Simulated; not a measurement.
Run report: CaZn$_{2}$Sb$_{2}$ (charge +0.5), single-point calculation

- system: CaZn$_{2}$Sb$_{2}$ (5 atoms in the cell, total charge +0.5)
- method: DFT PBE, scalar-relativistic, plane waves, PAW, no spin polarisation

The structure derives from an entry of the Crystallography Open Database. Figures and captions count atoms from 1; the log counts them from 0 in places.

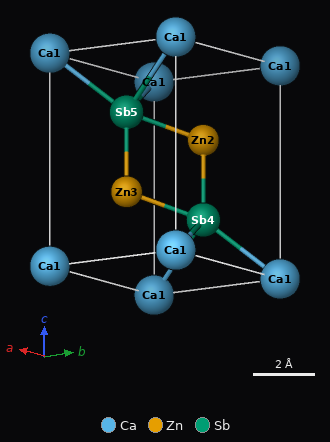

**Figure 1.** The input geometry (ball-and-stick view of the cell of the calculation, seen at an oblique angle; atoms are numbered from 1 in the order of the input). An atom can appear more than once, as a periodic image.

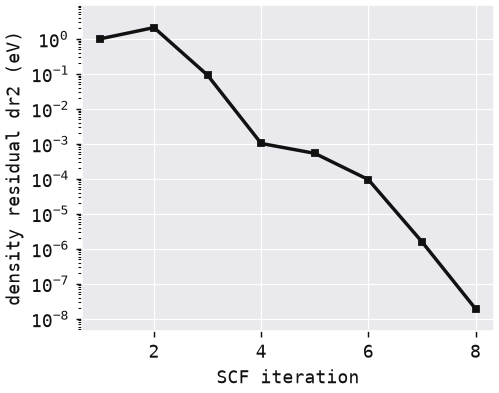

**Figure 2.** Convergence of the self-consistent field: density residual dr2 against the SCF iteration. The residual comes down, with one marked jump up, by a factor of about 2, at step 2.

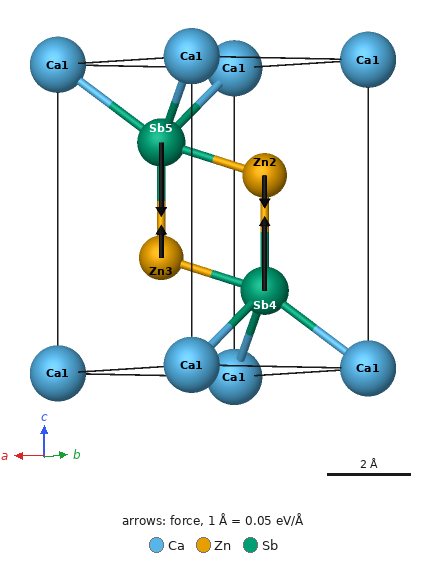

**Figure 3.** Forces on the atoms as black arrows (ball-and-stick view of the cell of the calculation, seen at an oblique angle; atoms are numbered from 1 in the order of the input). The largest act on Sb4, Sb5 (0.09 eV/Å); Zn2, Zn3 (0.04 eV/Å). The geometry is not a stationary point of this energy.

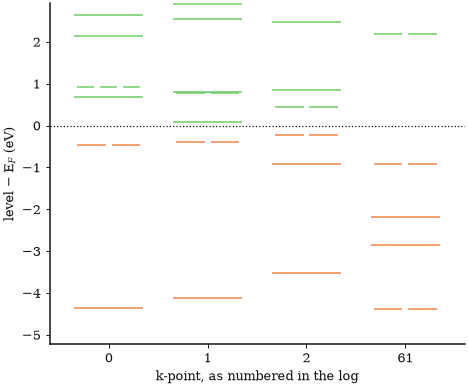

**Figure 4.** Kohn–Sham levels near the Fermi level (dotted) at the few k-points that the log prints; levels within 0.02 eV of each other stand side by side. The system is metallic on the full mesh.

These pictures come from the run below.

**The input**
```yaml
crystal:
  lattice:
    - [4.441, 0.0, 0.0]
    - [-2.2205, 3.8460188182, 0.0]
    - [0.0, 0.0, 7.464]
  atoms:
    - { symbol: Ca, position: [0.0, 0.0, 0.0] }
    - { symbol: Zn, position: [0.3333333333, 0.6666666667, 0.6307] }
    - { symbol: Zn, position: [0.6666666667, 0.3333333333, 0.3693] }
    - { symbol: Sb, position: [0.3333333333, 0.6666666667, 0.2571] }
    - { symbol: Sb, position: [0.6666666667, 0.3333333333, 0.7429] }
total_charge: 0.5
basis:
  ecutwfc: 420
  fft_grid_basis: typed
kpoints:
  mp_grid: { grid: [9, 9, 6] }
hamiltonian:
  xc: pbe
  pseudopotentials: { kind: paw }
scf:
  occupations: { method: gaussian, width: 0.05 }
output:
  forces: true
  stress: true
  eigenvalues: true
  bader: true
  write_density: true
  volumetric_format: npy
```

Launched with:
```bash
dft run input.yaml --threads 2 --pin off --max-ram 4096MiB --backend cpu --events-out ev --progress --plain --runs-dir out
```

**Log**
```
Engine: dft, x86_64-unknown-linux-gnu
Pseudopotentials: kind: paw
Pseudopotential: Ca, paw, valence charge 10, recommended cutoff 420 eV (normal), Ca.paw
Pseudopotential: Zn, paw, valence charge 12, recommended cutoff 420 eV (normal), Zn.paw
Pseudopotential: Sb, paw, valence charge 15, recommended cutoff 420 eV (normal), Sb.paw
Functional definition: PBE
  parameter kappa = 0.804
  parameter beta = 0.06672455060314922
  exchange = pbe_x(kappa = kappa, mu = beta*pi^2/3)
  correlation = pbe_c(beta = beta)
Crystal: 5 atoms, lattice volume = 127.486 Å³
Basis set: ecut = 420 eV, 2539 PW (Γ), exchange–correlation on 60×60×100 points (8 copies of the dense FFT grid, shifted against one another)
Bands: 39, of which v1, the nominal top of the filled ones, is band 32 counted from 1 (31 counted from 0)
Symmetry: 12 space group operations
Space group: P-3m1 (ITA 164), of the structure as read, at distance tolerance 5.0e-5 Å
k-points: 62 of 486
Non-local potential: Ca, projectors of the file, l = 0: 3, l = 1: 2, l = 2: 2
Non-local potential: Zn, projectors of the file, l = 0: 2, l = 1: 2, l = 2: 3, l = 3: 1
Non-local potential: Sb, projectors of the file, l = 0: 2, l = 1: 2, l = 2: 2, l = 3: 2
PAW form: soft (Blöchl's): semilocal exchange-correlation on the pseudo side does not see the compensation charge
PAW one-centre angular grid: Ca, 110 points (default); XC on 64 Gauss nodes
PAW one-centre angular grid: Zn, 590 points (default); XC on 64 Gauss nodes
PAW one-centre angular grid: Sb, 590 points (default); XC on 64 Gauss nodes
Initial density: superposition of atomic densities (neutral atoms scaled as one to the charged cell's electrons: chi_scale 0, normalization atom), corrected by the library's trained network
Initial wavefunctions: pseudopotential atomic-orbital guess
Functional: x = pbe(κ = 0.804, μ = 0.2195149727645171), c = pbe(β = 0.06672455060314922)
SCF iter   1: F=—  HF=-21430.697644 eV  |F-HF|=—  |Δ(HF+E_count)|=         —  Δρ=2.98e-2  dr2=1.01e0  ethr=1.77e-3  ⟨swp⟩=9.4  Hψ=12100  notcnv=0  defer=5
preconditioner: auto → LDOS  [insulator: Δε(μ)=0.108 eV  Ē_g=9.542 eV  σ=0.050 eV  W_gap=0.77  n_scr=34 (ndim 8)  ℏωp=19.6 eV  f_vac=0.028  D(μ)=0.95/eV (n_scr^D=2)  ε∞_Penn≈5.2  β→1.0]
SCF iter   2: F=—  HF=-21431.065321 eV  |F-HF|=—  |Δ(HF+E_count)|=   3.68e-1  Δρ=4.48e-2  dr2=2.11e0  ethr=1.59e-3  ⟨swp⟩=3.1  Hψ=5472  notcnv=0  defer=127  recentre
SCF iter   3: F=—  HF=-21430.376041 eV  |F-HF|=—  |Δ(HF+E_count)|=   6.89e-1  Δρ=9.77e-3  dr2=9.20e-2  ethr=1.59e-3  ⟨swp⟩=4.0  Hψ=5471  notcnv=0  defer=136
SCF iter   4: F=—  HF=-21430.342027 eV  |F-HF|=—  |Δ(HF+E_count)|=   3.40e-2  Δρ=7.34e-4  dr2=1.03e-3  ethr=1.45e-4  ⟨swp⟩=2.0  Hψ=4112  notcnv=0  defer=104
automatic band count: iteration 4 solves 38 bands in place of 39: the levels show a gap, and the empty bands left out lie too high to hold charge; the band table lists the bands solved (type scf.n_extra_bands for more)
SCF iter   5: F=—  HF=-21430.342876 eV  |F-HF|=—  |Δ(HF+E_count)|=   8.49e-4  Δρ=4.17e-4  dr2=5.37e-4  ethr=1.63e-6  ⟨swp⟩=2.0  Hψ=4155  notcnv=0  defer=42
automatic band count: iteration 5 solves 37 bands in place of 38: the levels show a gap, and the empty bands left out lie too high to hold charge; the band table lists the bands solved (type scf.n_extra_bands for more)
SCF iter   6: F=—  HF=-21430.342968 eV  |F-HF|=—  |Δ(HF+E_count)|=   9.19e-5  Δρ=3.54e-4  dr2=9.52e-5  ethr=8.46e-7  ⟨swp⟩=2.0  Hψ=3900  notcnv=0  defer=42
SCF iter   7: F=—  HF=-21430.342930 eV  |F-HF|=—  |Δ(HF+E_count)|=   3.82e-5  Δρ=3.84e-5  dr2=1.59e-6  ethr=1.50e-7  ⟨swp⟩=2.0  Hψ=3339  notcnv=0  defer=42
SCF iter   8: F=-21430.342929 eV  HF=-21430.342929 eV  |F-HF|=4.97e-9  |Δ(HF+E_count)|=   2.83e-7  Δρ=4.88e-6  dr2=1.93e-8  ethr=1.57e-10  ⟨swp⟩=7.7  Hψ=11043  notcnv=0
SCF 1 converged in 8 iterations: F = -21430.342929 eV  dr2 = 1.93e-8
  greatest PAW one-centre occupation: 0.995 electrons in one spin orbital (limit 2), on the Sb atom at site 4 (counted from 0), in its partial waves of l = 2
SCF converged after 8 iterations
Free energy (F): -21430.342929 eV
Harris-Foulkes:  -21430.342929 eV  (|F-HF|=4.97e-9)
Internal energy: -21430.341945 eV  (E = F + TS)
E sigma→0 (E₀):  -21430.342437 eV
Entropy (-TS):   -0.000985 eV (-0.197 meV/atom)
Fermi energy:    8.070187 eV
--- Per-component energies (eV) ---
  E_band       = -451.348501
  E_kinetic    = 949.874522
  E_local      = -7868.102085  (includes V_loc(G=0)·N_el)
  E_nonlocal   = 2014.023854
  E_hartree    = 3382.255085
  E_xc         = -684.494070
  E_vxc        = -462.501159  (∫ρ·V_xc dr)
  E_paw        = -13665.326400  (= ΣΔE_a)
  E_vpaw       = -1849.147673  (= ΣTr[D̂ρ^β])
  E_aug_tail   = -0.000742  (compensation charges beyond the density's cutoff)
  E_ewald      = -5558.572108
  E_smearing   = -0.000985  (= −TS)
  E_closure    = 0.000000  (closes the sum)
  E_deformation_potential = 7.051874  (in the stress; not in F)
  Σ components = -21430.342929   (vs F -21430.342929, Δ=0.00e0)
--- Forces (eV/Å), atoms counted from 1 ---
  atom   1  Ca    -0.00000000    -0.00000000     0.00000000
  atom   2  Zn     0.00000000     0.00000000    -0.04039263
  atom   3  Zn     0.00000000    -0.00000000     0.04039263
  atom   4  Sb    -0.00000000     0.00000000     0.09051214
  atom   5  Sb     0.00000000    -0.00000000    -0.09051214
  max |Σ_I F_I| component: 9.25e-18 eV/Å
--- Stress (GPa, compression-positive) ---
        2.158969       0.000000       0.000000
        0.000000       2.158969      -0.000000
        0.000000      -0.000000       2.028760
  P = ⅓ Tr σ = 2.1156 GPa (21.156 kbar)
--- Band table (eV; the first three rows and the last of 62) ---
  k-point 0: bands = ["-32.7161", "-19.8633", "-19.8633", "-19.8632", "-19.8632", "-19.8408", "-19.8402", "-19.8358", "-19.8358", "-19.8346", "-19.8346", "-13.7686", "-13.7232", "-13.7232", "-2.0649", "-0.9683", "1.2591", "1.2591", "1.3016", "1.3016", "1.4323", "1.4323", "1.4987", "1.5243", "1.5830", "1.5830", "3.7148", "7.6062", "7.6062", "8.7614", "8.9895", "9.0019", "9.0019", "10.1985", "10.7162", "11.0450", "11.0450"]
  k-point 1: bands = ["-32.7161", "-19.8637", "-19.8637", "-19.8627", "-19.8627", "-19.8407", "-19.8402", "-19.8357", "-19.8357", "-19.8346", "-19.8346", "-13.7687", "-13.7232", "-13.7232", "-2.0189", "-1.0435", "1.2582", "1.2582", "1.3020", "1.3020", "1.4330", "1.4330", "1.4648", "1.5097", "1.5826", "1.5826", "3.9583", "7.6696", "7.6696", "8.1675", "8.8442", "8.8442", "8.8757", "10.6156", "10.9745", "11.1083", "11.1083"]
  k-point 2: bands = ["-32.7161", "-19.8641", "-19.8641", "-19.8624", "-19.8624", "-19.8406", "-19.8403", "-19.8355", "-19.8355", "-19.8348", "-19.8348", "-13.7687", "-13.7232", "-13.7232", "-1.9004", "-1.2192", "1.2564", "1.2564", "1.3028", "1.3028", "1.3905", "1.4344", "1.4344", "1.5068", "1.5818", "1.5818", "4.5411", "7.1443", "7.8546", "7.8546", "8.5029", "8.5029", "8.9185", "10.5559", "11.1071", "11.1071", "11.7500"]
  k-point 61: bands = ["-32.7143", "-19.8628", "-19.8623", "-19.8623", "-19.8606", "-19.8387", "-19.8387", "-19.8354", "-19.8350", "-19.8350", "-19.8346", "-13.7565", "-13.7490", "-13.7490", "-0.6911", "-0.6911", "1.3416", "1.3771", "1.3799", "1.3799", "1.4006", "1.4531", "1.4531", "1.5308", "1.7679", "1.7679", "3.6921", "3.6921", "5.2243", "5.8862", "7.1491", "7.1491", "10.2476", "10.2476", "11.8956", "12.4787", "12.4787"]
--- Bader charges: 5 sites ---
  site symbol  charge [e]  shift [e]
     0     Ca      1.3972     0.0000
     1     Zn      0.3451     0.0030
     2     Zn      0.3451     0.0030
     3     Sb     -0.7937     0.0030
     4     Sb     -0.7936     0.0030
  estimated error of the sums over rays = 5.1e-4 e
```

**Key numbers**

- outcome: converged
- space group (tolerance 0.01 Å): P-3m1 (164)
- electrons treated: 63.500
- free energy: −21430.3429 eV
- Fermi energy: 8.070 eV
- gap on the k-point mesh: none (metallic)
- pressure: 2.12 GPa
- largest force (length of the vector): 0.091 eV/Å
- hardware: 2 threads of Intel Xeon @ 2.50GHz (Skylake/Cascade Lake), 189 GiB of memory available, shared host
- wall time: 63 s (CPU time 2.1 min)
- peak memory: 0.58 GiB

The cell is charged and computed with a neutralising background, so its energy and pressure depend on the cell and aren't those of a real crystal.
